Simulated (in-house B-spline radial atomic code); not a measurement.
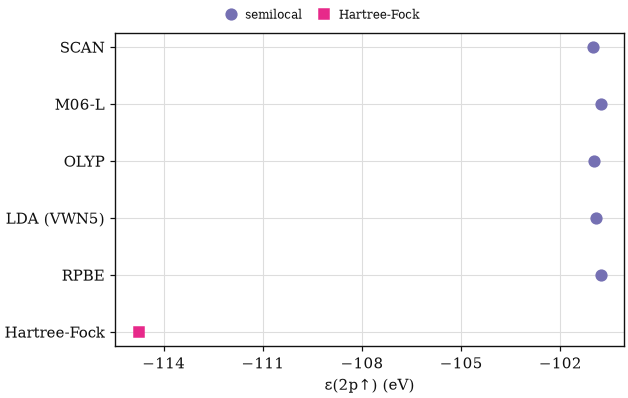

The F⁴⁺ ion; electrons: [He] 2s2 2p1 (high spin). All runs are non-relativistic, spin-polarised and spherical, computed with an in-house B-spline radial code. Hartree-Fock is the average over the configuration. The plot shows the eigenvalue (eV) of the 2p up orbital by 6 methods.

**How much do the methods differ, and in which order?**

The deepest is Hartree-Fock (−115) and the shallowest M06-L (−101), a spread of 14.0 eV. In order (eV): Hartree-Fock (−115), SCAN (−101), OLYP (−101), LDA (VWN5) (−101), RPBE (−101), M06-L (−101). On the whole, exact exchange removes self-interaction and deepens occupied levels. The semi-empirical ionisation energy (NIST) is 114.2 eV, and minus the eigenvalue comes closest to it for Hartree-Fock.

Time and hardware: 6 timed runs behind this took 0.02 to 0.29 s of wall time each (median 0.07 s), on one thread (processor not recorded).
